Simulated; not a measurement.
**Energy of ZrS along a strain of the cell**

System: ZrS (2 atoms in the cell).
Method: DFT PBE, scalar-relativistic, plane waves, PAW, PAW set soft_1, no spin polarisation.

The 6 runs differ only in the geometry, by a strain of the cell at fixed fractional positions. Against run 4, the strain is εxx = η. The structure derives from an entry of the Crystallography Open Database.

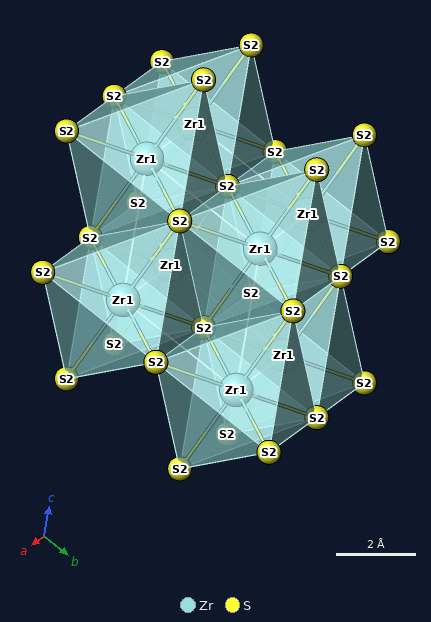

Figure 1. The structure of run 4 (polyhedral view of the reduced cell, seen slightly off an axis; polyhedra are completed across the faces of the cell; atoms are numbered from 1 in the order of the input).

**Input of run 4**
```yaml
crystal:
  lattice:
    - [0.0, 2.6144917853, 2.6144917853]
    - [2.6754094439, 0.0, 2.6144917853]
    - [2.6754094439, 2.6144917853, 0.0]
  atoms:
    - { symbol: Zr, position: [0.0, 0.0, 0.0] }
    - { symbol: S, position: [0.5, 0.5, 0.5] }
basis:
  ecutwfc: 420
kpoints:
  mp_grid: { grid: [14, 14, 14] }
hamiltonian:
  xc: pbe
  pseudopotentials: { kind: paw, paw: { folder: soft_1 } }
scf:
  occupations: { method: gaussian, width: 0.15 }
output:
  forces: true
  stress: true
  eigenvalues: true
```

Command:
```bash
dft run input.yaml --threads 1 --pin off --max-ram 2048MiB --backend cpu --events-out ev --progress --plain --runs-dir out
```

Run 5 differs from it as follows:
```diff
-    - [2.6754094439, 0.0, 2.6144917853]
-    - [2.6754094439, 2.6144917853, 0.0]
+    - [2.7365885517, 0.0, 2.6144917853]
+    - [2.7365885517, 2.6144917853, 0.0]
```

**Results, with one run withheld**

| run | strain parameter η (%) | free energy per atom, from the lowest run given (meV) | pressure (GPa) |
| --- | --- | --- | --- |
| 1 | −9.1176 | 109.00 | 13.85 |
| 2 | −6.8406 | 38.75 | 8.10 |
| 3 | −4.5539 | 2.21 | 3.55 |
| 4 | 0.0000 | 0.00 | −2.74 |
| 5 | 2.2867 | ? | ? |
| 6 | 4.5637 | 52.40 | −6.43 |

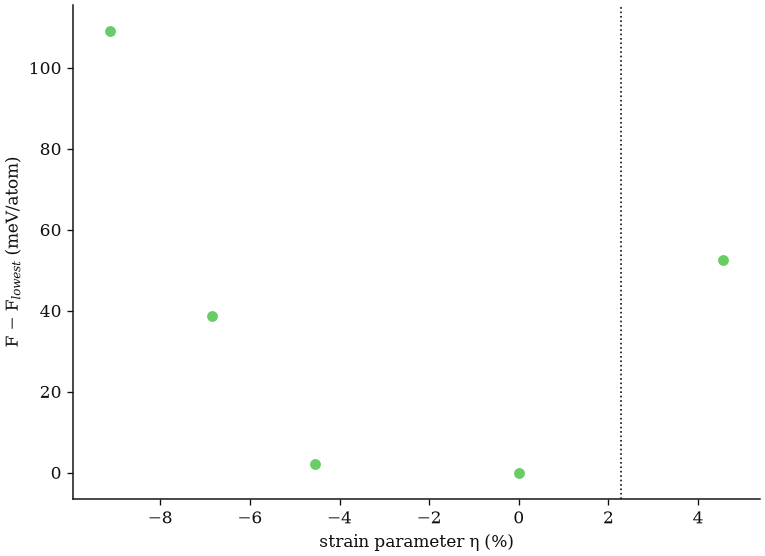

Figure 2. Free energy per atom of the runs given; the dotted line marks run 5.

What should run 5 give?

A cubic polynomial in the coordinate, fitted to the 5 runs given, misses them by at most 0.36 meV per atom. With x = η + 3.1897, it reads F = −7.3428 − 3.6376 x + 2.1604 x² − 0.090003 x³ (meV per atom). At run 5 it gives 22.75 meV per atom, and the run itself gives 21.57. The fit has its minimum at η = −2.2981 %. So low a polynomial doesn't follow these energies more closely.

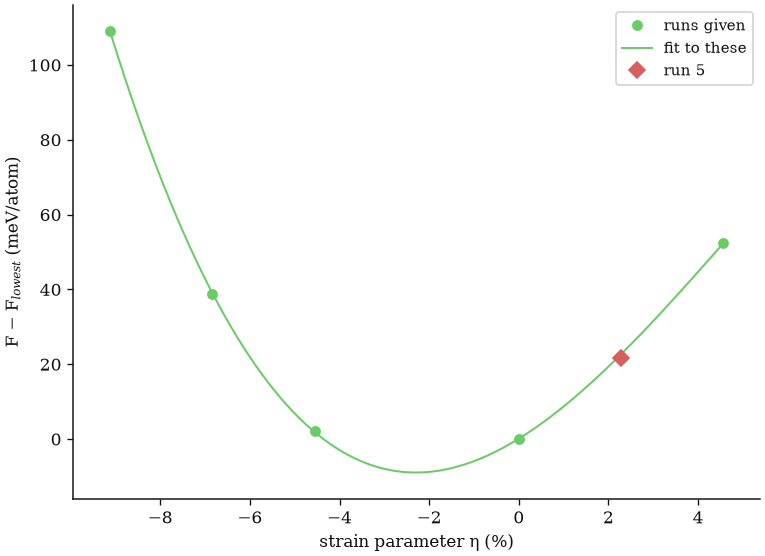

Figure 3. The fit and the withheld run.

**Output, shortened to warnings, some set-up lines, iterations and results (run 5)**
```
Basis set: ecut = 420 eV, 741 PW (Γ), exchange–correlation on 50×54×54 points (8 copies of the dense FFT grid, shifted against one another)
Symmetry: 16 space group operations
k-points: 244 of 2744
Initial density: superposition of atomic densities (chi_scale 0.1, normalization cell, long waves kept (reshape's long-wave potential 0.00 eV rms))
[...]
SCF iter   1: F=—  HF=-5088.738003 eV  |F-HF|=—  |Δ(HF+E_count)|=         —  Δρ=2.84e-2  dr2=3.35e-1  ethr=3.10e-3  ⟨swp⟩=6.2  Hψ=44166  notcnv=0
SCF iter   2: F=—  HF=-5088.667388 eV  |F-HF|=—  |Δ(HF+E_count)|=   7.06e-2  Δρ=1.31e-2  dr2=5.64e-2  ethr=1.86e-3  ⟨swp⟩=2.0  Hψ=6590  notcnv=0  defer=414
SCF iter   3: F=—  HF=-5088.654078 eV  |F-HF|=—  |Δ(HF+E_count)|=   1.33e-2  Δρ=2.84e-3  dr2=2.40e-3  ethr=3.13e-4  ⟨swp⟩=2.2  Hψ=4566  notcnv=0  defer=414
SCF iter   4: F=—  HF=-5088.653889 eV  |F-HF|=—  |Δ(HF+E_count)|=   1.89e-4  Δρ=4.75e-4  dr2=8.73e-5  ethr=1.33e-5  ⟨swp⟩=2.4  Hψ=4791  notcnv=0  defer=414
SCF iter   5: F=—  HF=-5088.653904 eV  |F-HF|=—  |Δ(HF+E_count)|=   1.46e-5  Δρ=1.23e-4  dr2=6.00e-6  ethr=4.85e-7  ⟨swp⟩=2.1  Hψ=5388  notcnv=0  defer=456
SCF iter   6: F=—  HF=-5088.653906 eV  |F-HF|=—  |Δ(HF+E_count)|=   2.25e-6  Δρ=2.87e-5  dr2=4.05e-7  ethr=3.33e-8  ⟨swp⟩=2.4  Hψ=4832  notcnv=0  defer=461
SCF iter   7: F=-5088.653906 eV  HF=-5088.653906 eV  |F-HF|=7.66e-10  |Δ(HF+E_count)|=   3.72e-8  Δρ=4.09e-6  dr2=4.20e-9  ethr=5.56e-10  ⟨swp⟩=10.0  Hψ=21792  notcnv=0
SCF 1 converged in 7 iterations: F = -5088.653906 eV  dr2 = 4.20e-9
SCF converged after 7 iterations
Free energy (F): -5088.653906 eV
Harris-Foulkes:  -5088.653906 eV  (|F-HF|=7.66e-10)
Internal energy: -5088.638348 eV  (E = F + TS)
E sigma→0 (E₀):  -5088.646127 eV
Entropy (-TS):   -0.015558 eV (-7.779 meV/atom)
Fermi energy:    14.044384 eV
--- Per-component energies (eV) ---
  E_band       = -82.309364
  E_kinetic    = 424.944343
  E_local      = -702.636541  (includes V_loc(G=0)·N_el)
  E_nonlocal   = 108.576849
  E_hartree    = 229.306447
  E_xc         = -245.201508
  E_vxc        = -267.779693  (∫ρ·V_xc dr)
  E_paw        = -3572.447874  (= ΣΔE_a)
  E_vpaw       = -104.027142  (= ΣTr[D̂ρ^β])
  E_aug_tail   = -0.000025  (compensation charges beyond the density's cutoff)
  E_ewald      = -1331.180041
  E_smearing   = -0.015558  (= −TS)
  E_closure    = 0.000000  (closes the sum)
  Σ components = -5088.653906   (vs F -5088.653906, Δ=0.00e0)
--- Forces (eV/Å), atoms counted from 1 ---
  atom   1  Zr     0.00000000     0.00000000    -0.00000000
  atom   2  S     -0.00000000    -0.00000000     0.00000000
  max |Σ_I F_I| component: 4.78e-30 eV/Å
--- Stress (GPa, compression-positive) ---
      -10.288625       0.000000      -0.000000
        0.000000      -2.120831      -0.000000
       -0.000000      -0.000000      -2.120831
  P = ⅓ Tr σ = -4.8434 GPa (-48.434 kbar)
```

Run times: 6 timed runs behind this (PBE single point; inputs of 2 atoms) needed 13 to 16 s of wall time each (median 15 s), on one thread of Arm Neoverse N1. The hosts were shared, and the program was a development build.
